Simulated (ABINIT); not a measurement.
# Hubbard response calculation of TaVN₂ (part 1 of 4)

- system: TaVN₂ (4 atoms in the cell)
- method: Kohn-Sham DFT of a periodic cell, PBE, DFT+U, JTH PAW PBE v2.0, spin-polarised (ABINIT 10.8.3)

The structure derives from a Materials Project entry.

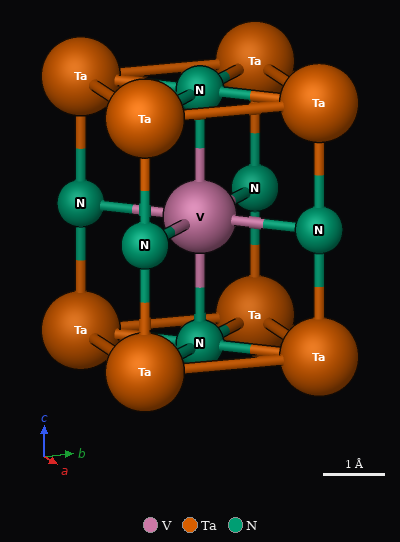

**Figure 1.** The structure as given in the input (ball-and-stick view of the cell of the calculation, seen slightly off an axis). An atom can appear more than once, as a periodic image.

## Input file
```
ndtset 3

pp_dirpath "./"
pseudos "V.GGA_PBE-JTH.xml, Ta.GGA_PBE-JTH.xml, N.GGA_PBE-JTH.xml"

acell 3*1.0
rprim
     5.7634133465     0.0000000000     0.0000000000
     0.0000000000     5.7634133465     0.0000000000
     0.0000000000     0.0000000000     8.1183805944
ntypat 3
znucl 23 73 7
natom 4
typat 1 2 3 3
xred
            1/2            1/2            1/2
            0.0            0.0            0.0
            1/2            1/2            0.0
            0.0            0.0            1/2

ecut 26.0
pawecutdg 33.8
pawxcdev 0

kptopt 2
ngkpt 4 4 3
nshiftk 1
shiftk 0.0 0.0 0.0

ixc 11

nband 23
occopt 3
tsmear 0.00183747

nsppol 2
spinat
     0.0000000000     0.0000000000     2.0000000000
     0.0000000000     0.0000000000     0.0000000000
     0.0000000000     0.0000000000     0.0000000000
     0.0000000000     0.0000000000     0.0000000000
nsym 1

usepawu 1
lpawu 2 -1 -1
upawu 0.0 0.0 0.0 eV
jpawu 0.0 0.0 0.0 eV
dmatpuopt 2

nstep 120
tolvrs 1.0e-9

prteig 0
prtebands 0
prtden 0
prtwf 0

irdwfk 1
macro_uj 1
pawujat 1
pawujv1 -0.1 eV
pawujv2 0.05 eV
pawujv3 0.1 eV
```

## File gs.abi
```
pp_dirpath "./"
pseudos "V.GGA_PBE-JTH.xml, Ta.GGA_PBE-JTH.xml, N.GGA_PBE-JTH.xml"

acell 3*1.0
rprim
     5.7634133465     0.0000000000     0.0000000000
     0.0000000000     5.7634133465     0.0000000000
     0.0000000000     0.0000000000     8.1183805944
ntypat 3
znucl 23 73 7
natom 4
typat 1 2 3 3
xred
            1/2            1/2            1/2
            0.0            0.0            0.0
            1/2            1/2            0.0
            0.0            0.0            1/2

ecut 26.0
pawecutdg 33.8
pawxcdev 0

kptopt 2
ngkpt 4 4 3
nshiftk 1
shiftk 0.0 0.0 0.0

ixc 11

nband 23
occopt 3
tsmear 0.00183747

nsppol 2
spinat
     0.0000000000     0.0000000000     2.0000000000
     0.0000000000     0.0000000000     0.0000000000
     0.0000000000     0.0000000000     0.0000000000
     0.0000000000     0.0000000000     0.0000000000
nsym 1

usepawu 1
lpawu 2 -1 -1
upawu 0.0 0.0 0.0 eV
jpawu 0.0 0.0 0.0 eV
dmatpuopt 2

nstep 120
tolvrs 1.0e-9

prteig 0
prtebands 0
prtden 0
```

Launch command:
```bash
abinit gs.abi > log 2>&1
ln -s gso_WFK runi_DS1_WFK
ln -s gso_WFK runi_DS2_WFK
ln -s gso_WFK runi_DS3_WFK
abinit run.abi > log 2>&1
lruj runo_DS1_LRUJ.nc runo_DS2_LRUJ.nc runo_DS3_LRUJ.nc > lruj.log 2>&1
```

## What the program printed
```
.Version 10.8.3 of ABINIT
 DATASET    1 : space group P1 (#  1); Bravais aP (primitive triclinic)
================================================================================
 Values of the parameters that define the memory need for DATASET  1.
     intxc =       0    ionmov =       0      iscf =      17    lmnmax =      18
     lnmax =       6     mgfft =      40  mpssoang =       3    mqgrid =    3001
     natom =       4  nloc_mem =       2    nspden =       2   nspinor =       1
    nsppol =       2      nsym =       1    n1xccc =       1    ntypat =       3
    occopt =       3   xclevel =       2
       mpw =        1722          nfft =       36000          nkpt =          26
 PAW method is used; the additional fine FFT grid is defined by:
   mgfftf=        45    nfftf =     46080
================================================================================
================================================================================

 DATASET    2 : space group P1 (#  1); Bravais aP (primitive triclinic)
================================================================================
 Values of the parameters that define the memory need for DATASET  2.
     intxc =       0    ionmov =       0      iscf =      17    lmnmax =      18
     lnmax =       6     mgfft =      40  mpssoang =       3    mqgrid =    3001
     natom =       4  nloc_mem =       2    nspden =       2   nspinor =       1
    nsppol =       2      nsym =       1    n1xccc =       1    ntypat =       3
    occopt =       3   xclevel =       2
       mpw =        1722          nfft =       36000          nkpt =          26
 PAW method is used; the additional fine FFT grid is defined by:
   mgfftf=        45    nfftf =     46080
================================================================================
================================================================================

 DATASET    3 : space group P1 (#  1); Bravais aP (primitive triclinic)
================================================================================
 Values of the parameters that define the memory need for DATASET  3.
     intxc =       0    ionmov =       0      iscf =      17    lmnmax =      18
     lnmax =       6     mgfft =      40  mpssoang =       3    mqgrid =    3001
     natom =       4  nloc_mem =       2    nspden =       2   nspinor =       1
    nsppol =       2      nsym =       1    n1xccc =       1    ntypat =       3
    occopt =       3   xclevel =       2
       mpw =        1722          nfft =       36000          nkpt =          26
 PAW method is used; the additional fine FFT grid is defined by:
   mgfftf=        45    nfftf =     46080
================================================================================
================================================================================

--------------------------------------------------------------------------------
------------- Echo of variables that govern the present computation ------------
--------------------------------------------------------------------------------
 -outvars: echo values of preprocessed input variables --------
            acell      1.0000000000E+00  1.0000000000E+00  1.0000000000E+00 Bohr
              amu      5.09415000E+01  1.80947900E+02  1.40067400E+01
         atvshift1      -0.00367   -0.00367   -0.00367   -0.00367   -0.00367
                        -0.00367   -0.00367   -0.00367   -0.00367   -0.00367
                         0.00000    0.00000    0.00000    0.00000    0.00000
                         0.00000    0.00000    0.00000    0.00000    0.00000
                         0.00000    0.00000    0.00000    0.00000    0.00000
                         0.00000    0.00000    0.00000    0.00000    0.00000
                         0.00000    0.00000    0.00000    0.00000    0.00000
                         0.00000    0.00000    0.00000    0.00000    0.00000
         atvshift2       0.00184    0.00184    0.00184    0.00184    0.00184
                         0.00184    0.00184    0.00184    0.00184    0.00184
                         0.00000    0.00000    0.00000    0.00000    0.00000
                         0.00000    0.00000    0.00000    0.00000    0.00000
                         0.00000    0.00000    0.00000    0.00000    0.00000
                         0.00000    0.00000    0.00000    0.00000    0.00000
                         0.00000    0.00000    0.00000    0.00000    0.00000
                         0.00000    0.00000    0.00000    0.00000    0.00000
         atvshift3       0.00367    0.00367    0.00367    0.00367    0.00367
                         0.00367    0.00367    0.00367    0.00367    0.00367
                         0.00000    0.00000    0.00000    0.00000    0.00000
                         0.00000    0.00000    0.00000    0.00000    0.00000
                         0.00000    0.00000    0.00000    0.00000    0.00000
                         0.00000    0.00000    0.00000    0.00000    0.00000
                         0.00000    0.00000    0.00000    0.00000    0.00000
                         0.00000    0.00000    0.00000    0.00000    0.00000
           diemix      4.50000000E-01
             ecut      2.60000000E+01 Hartree
           irdwfk           1
              ixc          11
           jdtset        1    2    3
           kptopt           2
         kptrlatt        4    0    0      0    4    0      0    0    3
          kptrlen      2.30536534E+01
            lpawu           2      -1      -1
         macro_uj        1
            natom           4
            nband          23
        natvshift        5
           ndtset           3
            ngfft          30      30      40
          ngfftdg          32      32      45
             nkpt          26
           nspden           2
           nsppol           2
            nstep         120
             nsym           1
           ntypat           3
           occopt           3
        pawecutdg      3.38000000E+01 Hartree
           pawujv1    -3.6749322176E-03 Hartree
           pawujv2     1.8374661088E-03 Hartree
           pawujv3     3.6749322176E-03 Hartree
         pawxcdev           0
           prtden           0
        prtebands           0
           prteig           0
            prtwf           0
            rprim      5.7634133465E+00  0.0000000000E+00  0.0000000000E+00
                       0.0000000000E+00  5.7634133465E+00  0.0000000000E+00
                       0.0000000000E+00  0.0000000000E+00  8.1183805944E+00
          spgroup           1
           spinat      0.0000000000E+00  0.0000000000E+00  2.0000000000E+00
                       0.0000000000E+00  0.0000000000E+00  0.0000000000E+00
                       0.0000000000E+00  0.0000000000E+00  0.0000000000E+00
                       0.0000000000E+00  0.0000000000E+00  0.0000000000E+00
           tolvrs      1.00000000E-09
           tsmear      1.83747000E-03 Hartree
            typat      1  2  3  3
          usepawu           1
           useylm           1
           xangst      1.5249334990E+00  1.5249334990E+00  2.1480309985E+00
                       0.0000000000E+00  0.0000000000E+00  0.0000000000E+00
                       1.5249334990E+00  1.5249334990E+00  0.0000000000E+00
                       0.0000000000E+00  0.0000000000E+00  2.1480309985E+00
            xcart      2.8817066733E+00  2.8817066733E+00  4.0591902972E+00
                       0.0000000000E+00  0.0000000000E+00  0.0000000000E+00
                       2.8817066733E+00  2.8817066733E+00  0.0000000000E+00
                       0.0000000000E+00  0.0000000000E+00  4.0591902972E+00
             xred      5.0000000000E-01  5.0000000000E-01  5.0000000000E-01
                       0.0000000000E+00  0.0000000000E+00  0.0000000000E+00
                       5.0000000000E-01  5.0000000000E-01  0.0000000000E+00
                       0.0000000000E+00  0.0000000000E+00  5.0000000000E-01
            znucl       23.00000   73.00000    7.00000

================================================================================

 chkinp: Checking input parameters for consistency, jdtset=   1.

 chkinp: Checking input parameters for consistency, jdtset=   2.

 chkinp: Checking input parameters for consistency, jdtset=   3.

================================================================================
== DATASET  1 ==================================================================

--- !DatasetInfo
iteration_state: {dtset: 1, }
dimensions: {natom: 4, nkpt: 26, mband: 23, nsppol: 2, nspinor: 1, nspden: 2, mpw: 1722, }
cutoff_energies: {ecut:  26.0, pawecutdg:  33.8, }
electrons: {nelect:   3.60000000E+01, charge:   0.00000000E+00, occopt:   3.00000000E+00, tsmear:   1.83747000E-03, }
meta: {optdriver: 0, ionmov: 0, optcell: 0, iscf: 17, paral_kgb: 0, }
...

 Exchange-correlation functional for the present dataset will be:
  GGA: Perdew-Burke-Ernzerhof functional - ixc=11
  J.P.Perdew, K.Burke, M.Ernzerhof, PRL 77, 3865 (1996)

 Real(R)+Recip(G) space primitive vectors, cartesian coordinates (Bohr,Bohr^-1):
 R(1)=  5.7634133  0.0000000  0.0000000  G(1)=  0.1735083  0.0000000  0.0000000
 R(2)=  0.0000000  5.7634133  0.0000000  G(2)=  0.0000000  0.1735083  0.0000000
 R(3)=  0.0000000  0.0000000  8.1183806  G(3)=  0.0000000  0.0000000  0.1231773
 Unit cell volume ucvol=  2.6966771E+02 bohr^3
 Angles (23,13,12)=  9.00000000E+01  9.00000000E+01  9.00000000E+01 degrees

 Coarse grid specifications (used for wave-functions):

 getcut: wavevector=  0.0000  0.0000  0.0000  ngfft=  30  30  40
         ecut(hartree)=     26.000   => boxcut(ratio)=   2.14654

 Fine grid specifications (used for densities):

 getcut: wavevector=  0.0000  0.0000  0.0000  ngfft=  32  32  45
         ecut(hartree)=     33.800   => boxcut(ratio)=   2.07090

--- Pseudopotential description ------------------------------------------------
- pspini: atom type   1  psp file is ./V.GGA_PBE-JTH.xml
 Pseudopotential format is: paw10
 basis_size (lnmax)=  6 (lmn_size= 18), orbitals=   0   0   1   1   2   2
 Spheres core radius: rc_sph= 2.21062609
 Shapefunction is BESSEL type: shapef(r,l)=aa(1,l)*jl(q(1,l)*r)+aa(2,l)*jl(q(2,l)*r)
 Radius for shape functions =  2.01138968
 Compensation charge density is not taken into account in XC energy/potential

- pspini: atom type   2  psp file is ./Ta.GGA_PBE-JTH.xml
 Pseudopotential format is: paw10
 basis_size (lnmax)=  6 (lmn_size= 18), orbitals=   0   0   1   1   2   2
 Spheres core radius: rc_sph= 2.41973345
 Shapefunction is SIN type: shapef(r)=[sin(pi*r/rshp)/(pi*r/rshp)]**2
 Radius for shape functions =  2.11065461
 Compensation charge density is not taken into account in XC energy/potential

- pspini: atom type   3  psp file is ./N.GGA_PBE-JTH.xml
 Pseudopotential format is: paw10
 basis_size (lnmax)=  4 (lmn_size=  8), orbitals=   0   0   1   1
 Spheres core radius: rc_sph= 1.20497474
 Shapefunction is SIN type: shapef(r)=[sin(pi*r/rshp)/(pi*r/rshp)]**2
 Radius for shape functions =  1.00243812
 Compensation charge density is not taken into account in XC energy/potential

   3.79207807E+03                                ecore*ucvol(ha*bohr**3)
--------------------------------------------------------------------------------

-inwffil : will read wavefunctions from disk file runi_DS1_WFK

 ******************************************
 DFT+U Method used: FLL
 ******************************************

================================================================================

--- !BeginCycle
iteration_state: {dtset: 1, }
solver: {iscf: 17, nstep: 120, nline: 4, wfoptalg: 10, }
tolerances: {tolvrs: 1.00E-09, }
...

     iter   Etot(hartree)      deltaE(h)  residm     nres2   difmagsph maxmagsph
 ETOT  1  -151.24931092222    -1.512E+02 1.084E-04 4.741E-02 1.029E+00 1.029E+00
 ETOT  2  -151.24937777388    -6.685E-05 1.243E-04 9.371E-02 3.419E-02 9.946E-01
 ETOT  3  -151.24922689905     1.509E-04 5.475E-05 4.275E-04 1.893E-02 1.014E+00
 ETOT  4  -151.24923269230    -5.793E-06 5.748E-05 1.145E-04 1.313E-03 1.015E+00
 ETOT  5  -151.24923267298     1.932E-08 3.162E-05 1.292E-04 9.720E-04 1.016E+00
 ETOT  6  -151.24923249356     1.794E-07 4.056E-05 2.039E-05 1.864E-04 1.016E+00
 ETOT  7  -151.24923252171    -2.815E-08 2.548E-05 2.196E-05 5.262E-04 1.017E+00
 ETOT  8  -151.24923254232    -2.061E-08 2.946E-05 3.246E-06 8.196E-04 1.017E+00
 ETOT  9  -151.24923259072    -4.840E-08 2.305E-05 1.283E-05 1.212E-03 1.019E+00
 ETOT 10  -151.24923257452     1.619E-08 2.722E-05 3.162E-06 2.631E-04 1.019E+00
 ETOT 11  -151.24923257166     2.866E-09 2.033E-05 3.553E-07 2.931E-04 1.019E+00
 ETOT 12  -151.24923257226    -6.017E-10 2.406E-05 1.256E-07 7.749E-05 1.019E+00
 ETOT 13  -151.24923257222     3.880E-11 1.781E-05 3.296E-08 4.724E-05 1.019E+00
 ETOT 14  -151.24923257225    -2.649E-11 2.105E-05 8.751E-09 9.985E-06 1.019E+00
 ETOT 15  -151.24923257227    -2.754E-11 1.547E-05 1.679E-09 8.537E-06 1.019E+00
 ETOT 16  -151.24923257230    -2.933E-11 1.826E-05 8.247E-10 2.216E-05 1.019E+00

 At SCF step   16       nres2   =  8.25E-10 < tolvrs=  1.00E-09 =>converged.

 Cartesian components of stress tensor (hartree/bohr^3)
  sigma(1 1)=  1.14907660E-04  sigma(3 2)=  1.52634082E-11
  sigma(2 2)=  1.14907653E-04  sigma(3 1)= -2.19876745E-11
  sigma(3 3)= -1.39832875E-04  sigma(2 1)= -6.10296814E-12

--- !ResultsGS
iteration_state: {dtset: 1, }
comment   : Summary of ground state results
lattice_vectors:
- [  5.7634133,   0.0000000,   0.0000000, ]
- [  0.0000000,   5.7634133,   0.0000000, ]
- [  0.0000000,   0.0000000,   8.1183806, ]
lattice_lengths: [   5.76341,    5.76341,    8.11838, ]
lattice_angles: [ 90.000,  90.000,  90.000, ] # degrees, (23, 13, 12)
lattice_volume:   2.6966771E+02
convergence: {deltae: -2.933E-11, res2:  8.247E-10, residm:  1.826E-05, diffor: null, }
etotal    :  -1.51249233E+02
entropy   :   0.00000000E+00
fermie    :   3.17326695E-01
cartesian_stress_tensor: # hartree/bohr^3
- [  1.14907660E-04,  -6.10296814E-12,  -2.19876745E-11, ]
- [ -6.10296814E-12,   1.14907653E-04,   1.52634082E-11, ]
- [ -2.19876745E-11,   1.52634082E-11,  -1.39832875E-04, ]
pressure_GPa:  -8.8246E-01
xred      :
- [  5.0000E-01,   5.0000E-01,   5.0000E-01,  V]
- [  0.0000E+00,   0.0000E+00,   0.0000E+00, Ta]
- [  5.0000E-01,   5.0000E-01,   0.0000E+00,  N]
- [  0.0000E+00,   0.0000E+00,   5.0000E-01,  N]
cartesian_forces: # hartree/bohr
- [  1.92148261E-07,  -3.35527573E-09,  -4.29629095E-10, ]
- [ -1.57485457E-08,   4.22498183E-09,  -1.30134686E-09, ]
- [ -7.42534952E-09,   3.83409410E-11,  -2.18378427E-10, ]
- [ -1.68974365E-07,  -9.08047040E-10,   1.94935438E-09, ]
force_length_stats: {min:   7.42865901E-09, max:   1.92178033E-07, mean:   9.62380058E-08, }
...

 Integrated electronic and magnetization densities in atomic spheres:
 ------------------------------------------------------------------------------------------------------------
 Radius=ratsph(iatom), smearing ratsm=  0.0000. Diff(up-dn)=approximate z local magnetic moment.
    Atom    Radius    up_density   dn_density  Total(up+dn)  Diff(up-dn)
    1  V   2.21063     6.133782     5.114490     11.248272     1.019292
    2 Ta   2.41973     5.361380     5.378433     10.739813    -0.017053
    3  N   1.20497     1.288977     1.280722      2.569700     0.008255
    4  N   1.20497     1.278030     1.268915      2.546945     0.009116
```

The ABINIT run behind this (4 atoms in its input) took 9.6 min of wall time on one thread of Intel Xeon Platinum 8259CL (Skylake/Cascade Lake). The host was shared, so the time is rough.
